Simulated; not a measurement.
# CdS: zone-centre modes as displacements

Greenockite (CdS, space group P6₃mc, No. 186), a = 4.144 Å and c = 6.736 Å. Drawn are three of the zone-centre modes. The arrows give direction and relative size of each atom's displacement. Modes computed with r²SCAN+rvv10 from the forces in 1 × 1 × 1 supercells with displaced atoms (a plane-wave cutoff of 500 eV and 9 × 9 × 4 k-points for the unit cell), at the computed lattice constants.

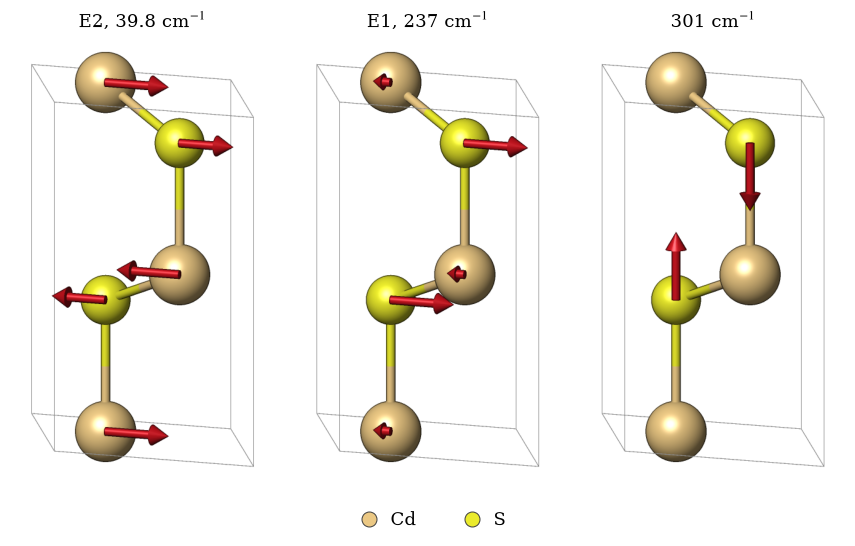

The E2 mode at 39.8 cm⁻¹ is twofold, so the motion can also point elsewhere; in it Cd has 83 % of the kinetic energy. The E1 mode at 237 cm⁻¹ is twofold, so the motion can also point elsewhere; in it S has 78 % of the kinetic energy. The mode at 301 cm⁻¹: S has 97 % of the kinetic energy.

The run (finite-displacement phonons, r2SCAN+rVV10, CdS, 4 atoms, k-mesh 9×9×4, cutoff 500 eV, supercell 1×1×1) took 93 s on 4 threads of Arm Neoverse V1, shared host.
